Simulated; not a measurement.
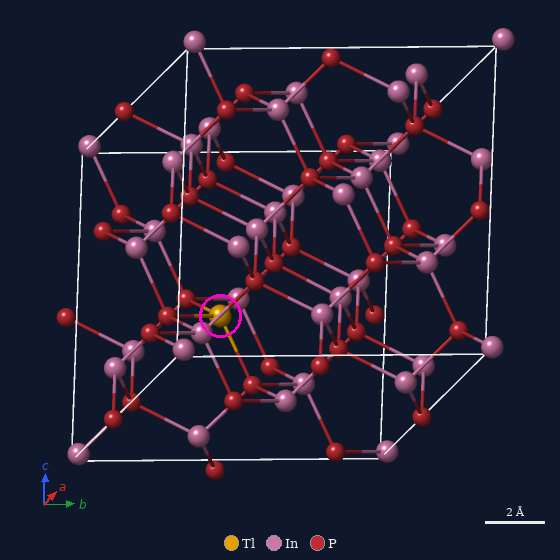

The figure gives a ball-and-stick picture of the atoms, viewed from a general direction. The parallelepiped is the supercell. The host is InP, in a cell of 48 sites, and the cell carries a charge of -1. A ring marks the defect's site.

Q: Which defect is modelled here, and what are its neighbours?

A: Thallium on an indium site (a substitutional impurity). It is bonded to four P in a tetrahedral arrangement at about 2.6 Å.

The structure comes from a structure listed in the Materials Project, repeated into a supercell with a point defect put in. Earlier steps of the study may have refined or changed the cell and positions. It was set up as input for a calculation with the program.
